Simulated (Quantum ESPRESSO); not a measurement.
# Vibrational spectrum of crystalline BeSe

BeSe in the cubic space group F4̄3m, a = 5.085 Å. The plot shows phonons computed with LDA in Quantum ESPRESSO by density-functional perturbation theory on 4 × 4 × 4 wavevectors, at the computed lattice constants. The density of states beside it is slightly smoothed.

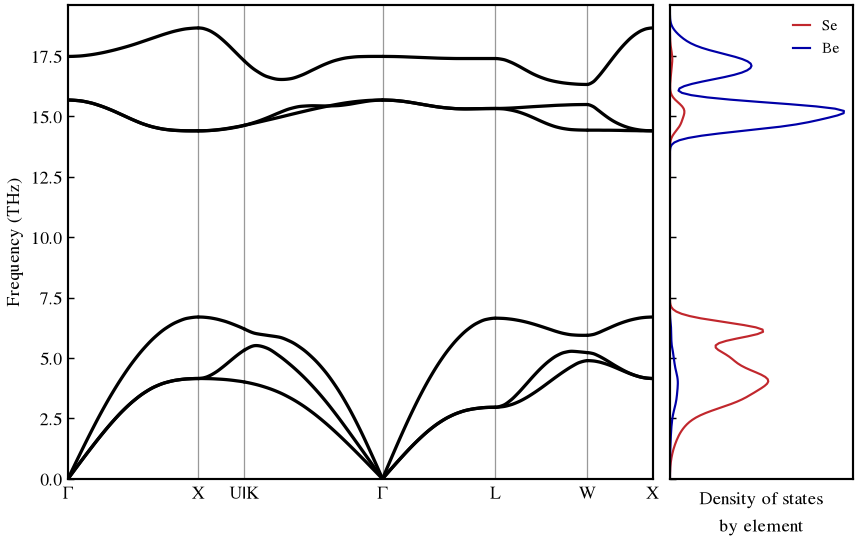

## Exercises

1. What is the widest gap in the spectrum on these lines?
2. How many atoms does the primitive cell hold, judging by the number of branches?
3. What do the slopes of the acoustic branches at Γ tell?
4. What is the highest frequency on the path, in THz and in meV?

## Answers

1. It runs from 6.70 to 14.41 THz, with three branches below it.
2. Two: there are 6 branches, three for each atom.
3. The slopes of the acoustic branches next to Γ give speeds of sound towards X of 3.7 km/s for the two transverse waves and 5.7 km/s for the longitudinal one.
4. 18.66 THz, which is 77.2 meV.

Se has most of the kinetic energy under the gap (about 95 %), Be over it (about 95 %).

Wall times in the study that this comes from, which may hold more runs than are used here (LDA, BeSe, 2 atoms, k-mesh 8×8×8, cutoff 45 Ry), on shared hosts:

| program | run | q-mesh | hardware | wall time |
| --- | --- | --- | --- | --- |
| Quantum ESPRESSO's pw.x | SCF | – | 2 MPI ranks of Arm Neoverse N1 | 13 s |
| Quantum ESPRESSO's ph.x | phonons by linear response | 4×4×4 | 2 MPI ranks of Arm Neoverse N1 | 57 min |
| Quantum ESPRESSO's matdyn.x | phonon dispersion | 4×4×4 | 1 thread of Arm Neoverse N1 | 0.51 s |

Each time is that of one step. Some steps read the files of earlier runs, which need not all be listed here.

[This study's Quantum ESPRESSO runs used version 7.5.]
